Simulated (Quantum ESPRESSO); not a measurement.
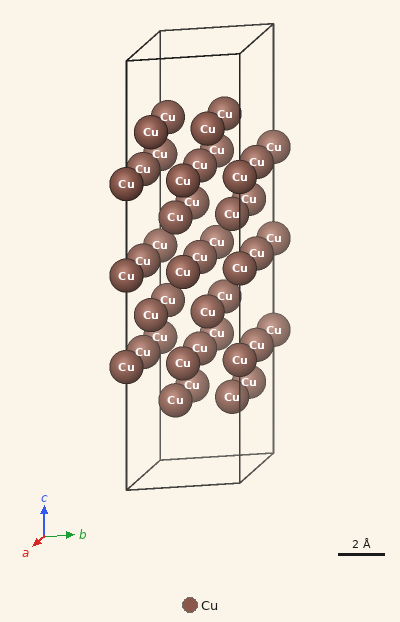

*The structure (spheres-only view of the 2 × 2 repeat of the cell, with the vacuum cut short, seen slightly off an axis). An atom can appear more than once, as a periodic image.*

Workfunction calculation, with input and output: Cu (part 1 of 2)

The run: workfunction calculation of Cu (slab, 7 atoms in the cell). Method and program: Kohn-Sham DFT of a periodic cell, PBE, unnamed-code NC SR PBE, no spin polarisation (Quantum ESPRESSO 7.5).

The structure derives from a Materials Project entry.

The input:
```
&CONTROL
  calculation = 'scf'
  prefix = 'pwscf'
  outdir = './tmp'
  pseudo_dir = './pseudo'
  tprnfor = .true.
  disk_io = 'low'
/
&SYSTEM
  ibrav = 0
  celldm(1) = 8
  nat = 7
  ntyp = 1
  ecutwfc = 92
  nbnd = 84
  occupations = 'smearing'
  smearing = 'fd'
  degauss = 0.00367493
/
&ELECTRONS
  conv_thr = 7d-09
  electron_maxstep = 150
  mixing_beta = 0.3
  mixing_mode = 'local-TF'
/
ATOMIC_SPECIES
Cu    63.5460 Cu.upf
CELL_PARAMETERS alat
  0.5978063620576   0.0000000000000   0.0000000000000
 -0.2989031810241   0.5177154960968   0.0000000000000
  0.0000000000000   0.0000000000000   6.4705929449552
ATOMIC_POSITIONS crystal
Cu     0.3333333300    0.6666666600    0.2737953472
Cu     0.0000000000    0.0000000000    0.3491968981
Cu     0.6666666700    0.3333333400    0.4245984491
Cu     0.0000000000    0.0000000000    0.5000000000
Cu     0.3333333300    0.6666666600    0.5754015509
Cu     0.0000000000    0.0000000000    0.6508031019
Cu     0.6666666700    0.3333333400    0.7262046528
K_POINTS automatic
12 12 1 0 0 0
```

File pp_density.in:
```
&INPUTPP
  prefix = 'pwscf'
  outdir = './tmp'
  filplot = 'density.dat'
  plot_num = 0
/
&PLOT
  nfile = 1
  filepp(1) = 'density.dat'
  iflag = 3
  output_format = 6
  fileout = 'density.cube'
/
```

File pp_potential.in:
```
&INPUTPP
  prefix = 'pwscf'
  outdir = './tmp'
  filplot = 'potential.dat'
  plot_num = 11
/
&PLOT
  nfile = 1
  filepp(1) = 'potential.dat'
  iflag = 3
  output_format = 6
  fileout = 'potential.cube'
/
```

File pp_elf.in:
```
&INPUTPP
  prefix = 'pwscf'
  outdir = './tmp'
  filplot = 'elf.dat'
  plot_num = 8
/
&PLOT
  nfile = 1
  filepp(1) = 'elf.dat'
  iflag = 3
  output_format = 6
  fileout = 'elf.cube'
/
```

Hardware: 2 threads of Arm Neoverse V2, 24 GiB of memory available, shared host.

Launched with:
```bash
OMP_NUM_THREADS=1 mpirun -n 2 pw.x -nk 2 -in pw.in > pw.out
OMP_NUM_THREADS=1 mpirun -n 1 pp.x -in pp_density.in > pp_density.out
OMP_NUM_THREADS=1 mpirun -n 1 pp.x -in pp_potential.in > pp_potential.out
OMP_NUM_THREADS=1 mpirun -n 1 pp.x -in pp_elf.in > pp_elf.out
```

Output:
```
This program is part of the open-source Quantum ESPRESSO suite
     for quantum simulation of materials; please cite
         "P. Giannozzi et al., J. Phys.:Condens. Matter 21 395502 (2009);
         "P. Giannozzi et al., J. Phys.:Condens. Matter 29 465901 (2017);
         "P. Giannozzi et al., J. Chem. Phys. 152 154105 (2020);
          URL
     in publications or presentations arising from this work. More details at

     Message from routine setup:
     using ibrav=0 with symmetry is DISCOURAGED, use correct ibrav instead

     K-points division:     npool     =       2
     Subspace diagonalization in iterative solution of the eigenvalue problem:
     a serial algorithm will be used

     G-vector sticks info
     --------------------
     sticks:   dense  smooth     PW     G-vecs:    dense   smooth      PW
     Sum         583     583    163               122519   122519   19607

     Using Slab Decomposition

     bravais-lattice index     =            0
     lattice parameter (alat)  =       8.0000  a.u.
     unit-cell volume          =    1025.3349 (a.u.)^3
     number of atoms/cell      =            7
     number of atomic types    =            1
     number of electrons       =       133.00
     number of Kohn-Sham states=           84
     kinetic-energy cutoff     =      92.0000  Ry
     charge density cutoff     =     368.0000  Ry
     scf convergence threshold =      7.0E-09
     mixing beta               =       0.3000
     number of iterations used =            8  local-TF  mixing
     Exchange-correlation= PBE
                           (   1   4   3   4   0   0   0)

     celldm(1)=   8.000000  celldm(2)=   0.000000  celldm(3)=   0.000000
     celldm(4)=   0.000000  celldm(5)=   0.000000  celldm(6)=   0.000000

     crystal axes: (cart. coord. in units of alat)
               a(1) = (   0.597806   0.000000   0.000000 )
               a(2) = (  -0.298903   0.517715   0.000000 )
               a(3) = (   0.000000   0.000000   6.470593 )

     reciprocal axes: (cart. coord. in units 2 pi/alat)
               b(1) = (  1.672782  0.965781 -0.000000 )
               b(2) = (  0.000000  1.931563  0.000000 )
               b(3) = (  0.000000 -0.000000  0.154545 )

     PseudoPot. # 1 for Cu read from file:
     Cu.upf
     Pseudo is Norm-conserving + core correction, Zval = 19.0
    unnamed make-channels, of a published file: Generated using ONCVPSP code by D. R.
     Using radial grid of 1492 points,  7 beta functions with:
                l(1) =   0
                l(2) =   0
                l(3) =   1
                l(4) =   1
                l(5) =   2
                l(6) =   2
                l(7) =   3

     atomic species   valence    mass     pseudopotential
     Cu               19.00    63.54600     Cu( 1.00)

     12 Sym. Ops., with inversion, found

   Cartesian axes

     site n.     atom                  positions (alat units)
         1        Cu     tau(   1) = (   0.0000000   0.3451437   1.7716182  )
         2        Cu     tau(   2) = (   0.0000000   0.0000000   2.2595110  )
         3        Cu     tau(   3) = (   0.2989032   0.1725718   2.7474037  )
         4        Cu     tau(   4) = (   0.0000000   0.0000000   3.2352965  )
         5        Cu     tau(   5) = (   0.0000000   0.3451437   3.7231892  )
         6        Cu     tau(   6) = (   0.0000000   0.0000000   4.2110820  )
         7        Cu     tau(   7) = (   0.2989032   0.1725718   4.6989747  )

     number of k points=    19  Fermi-Dirac smearing, width (Ry)=  0.0037
                       cart. coord. in units 2pi/alat
        k(    1) = (   0.0000000   0.0000000   0.0000000), wk =   0.0138889
        k(    2) = (   0.0000000   0.1609636   0.0000000), wk =   0.0833333
        k(    3) = (   0.0000000   0.3219271   0.0000000), wk =   0.0833333
        k(    4) = (   0.0000000   0.4828907   0.0000000), wk =   0.0833333
        k(    5) = (   0.0000000   0.6438543   0.0000000), wk =   0.0833333
        k(    6) = (   0.0000000   0.8048178   0.0000000), wk =   0.0833333
        k(    7) = (   0.0000000  -0.9657814   0.0000000), wk =   0.0416667
        k(    8) = (   0.1393985   0.2414454   0.0000000), wk =   0.0833333
        k(    9) = (   0.1393985   0.4024089   0.0000000), wk =   0.1666667
        k(   10) = (   0.1393985   0.5633725   0.0000000), wk =   0.1666667
        k(   11) = (   0.1393985   0.7243361   0.0000000), wk =   0.1666667
        k(   12) = (   0.1393985   0.8852996   0.0000000), wk =   0.1666667
        k(   13) = (   0.2787971   0.4828907   0.0000000), wk =   0.0833333
        k(   14) = (   0.2787971   0.6438543   0.0000000), wk =   0.1666667
        k(   15) = (   0.2787971   0.8048178   0.0000000), wk =   0.1666667
        k(   16) = (   0.2787971   0.9657814   0.0000000), wk =   0.0833333
        k(   17) = (   0.4181956   0.7243361   0.0000000), wk =   0.0833333
        k(   18) = (   0.4181956   0.8852996   0.0000000), wk =   0.1666667
        k(   19) = (   0.5575942   0.9657814   0.0000000), wk =   0.0277778

     Dense  grid:   122519 G-vectors     FFT dimensions: (  30,  30, 320)

     Initial potential from superposition of free atoms

     starting charge     132.9977, renormalised to     133.0000

     negative rho (up, down):  1.518E-05 0.000E+00
     Starting wfcs are   70 randomized atomic wfcs +   14 random wfcs

     Self-consistent Calculation

     iteration #  1     ecut=    92.00 Ry     beta= 0.30
     Davidson diagonalization with overlap
     ethr =  1.00E-02,  avg # of iterations =  6.1

     negative rho (up, down):  4.757E-04 0.000E+00

     total energy              =   -2656.59432581 Ry
     estimated scf accuracy    <       1.70212603 Ry

     iteration #  2     ecut=    92.00 Ry     beta= 0.30
     Davidson diagonalization with overlap
     ethr =  1.28E-03,  avg # of iterations =  1.1

     negative rho (up, down):  7.837E-05 0.000E+00

     total energy              =   -2656.50702346 Ry
     estimated scf accuracy    <       0.45320187 Ry

     iteration #  3     ecut=    92.00 Ry     beta= 0.30
     Davidson diagonalization with overlap
     ethr =  3.41E-04,  avg # of iterations =  2.2

     negative rho (up, down):  7.877E-08 0.000E+00

     total energy              =   -2656.57234035 Ry
     estimated scf accuracy    <       0.04659677 Ry

     iteration #  4     ecut=    92.00 Ry     beta= 0.30
     Davidson diagonalization with overlap
     ethr =  3.50E-05,  avg # of iterations =  4.3

     total energy              =   -2656.57204903 Ry
     estimated scf accuracy    <       0.01182740 Ry

     iteration #  5     ecut=    92.00 Ry     beta= 0.30
     Davidson diagonalization with overlap
     ethr =  8.89E-06,  avg # of iterations =  5.2

     total energy              =   -2656.57250880 Ry
     estimated scf accuracy    <       0.00096951 Ry

     iteration #  6     ecut=    92.00 Ry     beta= 0.30
     Davidson diagonalization with overlap
     ethr =  7.29E-07,  avg # of iterations =  3.4

     total energy              =   -2656.57255264 Ry
     estimated scf accuracy    <       0.00043869 Ry

     iteration #  7     ecut=    92.00 Ry     beta= 0.30
     Davidson diagonalization with overlap
     ethr =  3.30E-07,  avg # of iterations =  2.7

     total energy              =   -2656.57249695 Ry
     estimated scf accuracy    <       0.00019985 Ry

     iteration #  8     ecut=    92.00 Ry     beta= 0.30
     Davidson diagonalization with overlap
     ethr =  1.50E-07,  avg # of iterations =  3.9

     total energy              =   -2656.57249687 Ry
     estimated scf accuracy    <       0.00010892 Ry

     iteration #  9     ecut=    92.00 Ry     beta= 0.30
     Davidson diagonalization with overlap
     ethr =  8.19E-08,  avg # of iterations =  1.2

     total energy              =   -2656.57249028 Ry
     estimated scf accuracy    <       0.00006785 Ry

     iteration # 10     ecut=    92.00 Ry     beta= 0.30
     Davidson diagonalization with overlap
     ethr =  5.10E-08,  avg # of iterations =  2.6

     total energy              =   -2656.57250611 Ry
     estimated scf accuracy    <       0.00001219 Ry

     iteration # 11     ecut=    92.00 Ry     beta= 0.30
     Davidson diagonalization with overlap
     ethr =  9.17E-09,  avg # of iterations =  2.5

     total energy              =   -2656.57251418 Ry
     estimated scf accuracy    <       0.00000595 Ry

     iteration # 12     ecut=    92.00 Ry     beta= 0.30
     Davidson diagonalization with overlap
     ethr =  4.47E-09,  avg # of iterations =  3.4

     negative rho (up, down):  2.680E-06 0.000E+00

     total energy              =   -2656.57252062 Ry
     estimated scf accuracy    <       0.00000171 Ry

     iteration # 13     ecut=    92.00 Ry     beta= 0.30
     Davidson diagonalization with overlap
     ethr =  1.29E-09,  avg # of iterations =  4.2

     total energy              =   -2656.57252170 Ry
     estimated scf accuracy    <       0.00000019 Ry

     iteration # 14     ecut=    92.00 Ry     beta= 0.30
     Davidson diagonalization with overlap
     ethr =  1.43E-10,  avg # of iterations =  3.2

     total energy              =   -2656.57252193 Ry
     estimated scf accuracy    <       0.00000009 Ry

     iteration # 15     ecut=    92.00 Ry     beta= 0.30
     Davidson diagonalization with overlap
     ethr =  6.61E-11,  avg # of iterations =  2.8

     End of self-consistent calculation

          k = 0.0000 0.0000 0.0000 ( 15405 PWs)   bands (ev):

  -105.3559-105.3559-105.3509-105.2894-105.2889-105.0994-105.0994 -62.7613
   -62.7450 -62.7281 -62.6882 -62.6882 -62.6882 -62.6882 -62.6810 -62.6810
   -62.6683 -62.6478 -62.6096 -62.6096 -62.6090 -62.6090 -62.4534 -62.4534
   -62.4534 -62.4534 -62.4172 -62.4172  -2.1687  -1.6848  -0.9076   0.1209
     1.1172   1.7924   2.0210   4.0379   4.0432   4.1905   4.2108   4.2129
     4.2129   4.2436   4.2436   4.2565   4.2565   4.3825   4.3825   4.3894
     4.3894   4.3922   4.5306   4.5306   4.5455   4.5455   4.9894   4.9894
     5.0520   5.0990   5.0990   5.2597   5.2597   5.3336   5.3336   5.5223
     5.5223   5.6475   5.6475   5.6843   5.6843   6.4497   6.7888  11.4528
    11.8308  12.2588  13.3608  13.8307  15.6390  15.9516  18.4682  18.5947
    21.6887  21.7162  25.1923  25.2904

          k = 0.0000 0.1610 0.0000 ( 15361 PWs)   bands (ev):

  -105.3552-105.3551-105.3501-105.2887-105.2882-105.0987-105.0987 -62.7591
   -62.7437 -62.7277 -62.6951 -62.6946 -62.6898 -62.6898 -62.6883 -62.6826
   -62.6664 -62.6483 -62.6152 -62.6150 -62.6111 -62.6105 -62.4595 -62.4595
   -62.4550 -62.4550 -62.4166 -62.4166  -1.9405  -1.4605  -0.6903   0.3272
     1.3100   1.9633   2.1680   3.9345   3.9623   4.0774   4.1096   4.1632
     4.2122   4.2654   4.2686   4.2801   4.3218   4.3356   4.4132   4.4422
     4.4466   4.4533   4.4567   4.5218   4.5965   4.6212   4.6601   4.9493
     4.9513   5.0807   5.0898   5.2309   5.2464   5.2955   5.3399   5.4106
     5.5275   5.5746   5.6506   5.6897   6.0137   6.9702   7.4197  11.6171
    12.0353  12.4285  13.5663  14.0123  15.8394  16.1467  18.6656  18.7962
    21.8919  21.9103  25.3865  25.4653

          k = 0.0000 0.3219 0.0000 ( 15309 PWs)   bands (ev):

  -105.3531-105.3531-105.3481-105.2868-105.2864-105.0967-105.0967 -62.7532
   -62.7406 -62.7271 -62.7128 -62.7117 -62.7057 -62.6942 -62.6941 -62.6870
   -62.6646 -62.6503 -62.6313 -62.6299 -62.6153 -62.6145 -62.4761 -62.4761
   -62.4592 -62.4592 -62.4149 -62.4149  -1.2728  -0.8079  -0.0655   0.9057
     1.8312   2.4141   2.5484   3.7124   3.7291   3.8117   3.9084   3.9902
     4.0168   4.1647   4.2500   4.2788   4.3493   4.3703   4.4355   4.4714
     4.5091   4.5496   4.5826   4.5986   4.6499   4.7258   4.8290   4.8381
     4.9188   4.9525   5.0009   5.0799   5.1924   5.2324   5.3443   5.4967
     5.5333   5.6575   5.7049   5.9418   6.7195   7.9095   8.6402  12.0893
    12.6487  12.9805  14.1909  14.5645  16.4441  16.7310  19.2514  19.3899
    21.8138  22.2498  22.4809  22.5482

          k = 0.0000 0.4829 0.0000 ( 15303 PWs)   bands (ev):

  -105.3504-105.3504-105.3453-105.2842-105.2839-105.0940-105.0940 -62.7471
   -62.7413 -62.7338 -62.7331 -62.7270 -62.7254 -62.7001 -62.7001 -62.6929
   -62.6650 -62.6556 -62.6520 -62.6473 -62.6210 -62.6200 -62.4988 -62.4988
   -62.4649 -62.4649 -62.4126 -62.4126  -0.2311   0.1927   0.8538   1.6794
     2.4209   2.8743   2.9190   3.4145   3.4689   3.5934   3.7726   3.7858
     3.8318   4.1042   4.1786   4.2526   4.3086   4.3949   4.4711   4.5110
     4.5802   4.6124   4.6505   4.7052   4.8578   4.9063   4.9481   4.9576
     5.0575   5.1151   5.1841   5.2444   5.2949   5.3125   5.3656   5.5395
     5.6655   5.7241   5.7278   6.4412   7.5515   9.0241  10.1422  12.8580
    13.6667  13.9801  15.2333  15.4884  17.3794  17.6309  18.0549  18.5758
    19.1846  20.2067  20.3071  20.4550

          k = 0.0000 0.6439 0.0000 ( 15224 PWs)   bands (ev):

  -105.3476-105.3476-105.3425-105.2815-105.2814-105.0914-105.0914 -62.7620
   -62.7605 -62.7539 -62.7321 -62.7295 -62.7282 -62.7060 -62.7060 -62.6989
   -62.6760 -62.6684 -62.6624 -62.6552 -62.6267 -62.6255 -62.5212 -62.5212
   -62.4707 -62.4707 -62.4104 -62.4104   1.0007   1.3111   1.7499   2.2387
     2.6303   2.9358   2.9490   3.1611   3.2668   3.4190   3.6679   3.8189
     3.8678   4.1511   4.2069   4.3053   4.3749   4.5043   4.5224   4.5848
     4.7342   4.7524   4.9227   5.0016   5.0223   5.2037   5.3030   5.3424
     5.3843   5.4008   5.4250   5.4540   5.4924   5.5470   5.5632   5.6070
     5.6922   5.7464   6.1295   7.1714   8.5862  10.2600  11.8493  13.6766
    14.6554  14.8178  15.1001  15.5411  15.8621  16.7525  16.8405  17.0851
    18.0236  18.8167  19.1745  19.5522

          k = 0.0000 0.8048 0.0000 ( 15260 PWs)   bands (ev):

  -105.3456-105.3456-105.3404-105.2796-105.2795-105.0894-105.0894 -62.7785
   -62.7770 -62.7703 -62.7343 -62.7285 -62.7235 -62.7104 -62.7103 -62.7032
   -62.6885 -62.6770 -62.6656 -62.6584 -62.6308 -62.6295 -62.5376 -62.5376
   -62.4749 -62.4749 -62.4088 -62.4088   1.9418   2.0868   2.1970   2.4352
     2.5939   2.8582   2.8718   3.0160   3.1100   3.2017   3.5693   3.8506
     4.0025   4.0837   4.2819   4.2915   4.4601   4.4844   4.7108   4.7312
     4.8650   5.0583   5.2058   5.3331   5.4668   5.5341   5.5891   5.5979
     5.6097   5.6339   5.7254   5.7430   5.7456   5.8457   5.8502   6.0150
     6.1563   6.4089   7.1633   8.2077   9.4943  10.4787  12.4143  12.5962
    12.7779  13.6618  13.8810  15.2392  16.0236  16.3980  17.1531  17.3889
    17.8894  18.7246  18.8165  19.3816

          k = 0.0000-0.9658 0.0000 ( 15276 PWs)   bands (ev):

  -105.3449-105.3449-105.3397-105.2789-105.2788-105.0887-105.0887 -62.7846
   -62.7831 -62.7764 -62.7367 -62.7291 -62.7204 -62.7120 -62.7119 -62.7048
   -62.6923 -62.6793 -62.6674 -62.6594 -62.6323 -62.6310 -62.5436 -62.5436
   -62.4764 -62.4764 -62.4082 -62.4082   2.1736   2.2667   2.3413   2.5117
     2.5441   2.8352   2.9075   3.0043   3.0133   3.0760   3.5452   3.8572
     4.0216   4.0353   4.2606   4.3510   4.4358   4.5789   4.6977   4.8503
     4.9883   5.0592   5.3505   5.4094   5.4962   5.5734   5.6645   5.7001
     5.7074   5.7626   5.7684   5.8124   5.8270   5.9385   5.9392   6.8763
     7.3086   7.5716   8.3599   8.5490   8.7666   8.8669  11.9816  12.1366
    12.2649  13.3398  13.5119  15.0603  15.4349  16.2630  17.1207  18.0944
    18.6628  19.3234  19.3896  19.7723

          k = 0.1394 0.2414 0.0000 ( 15323 PWs)   bands (ev):
```

The Quantum ESPRESSO run behind this needed 5.3 min of wall time on 2 MPI ranks of Arm Neoverse V2. The machine was shared, so the time is rough.
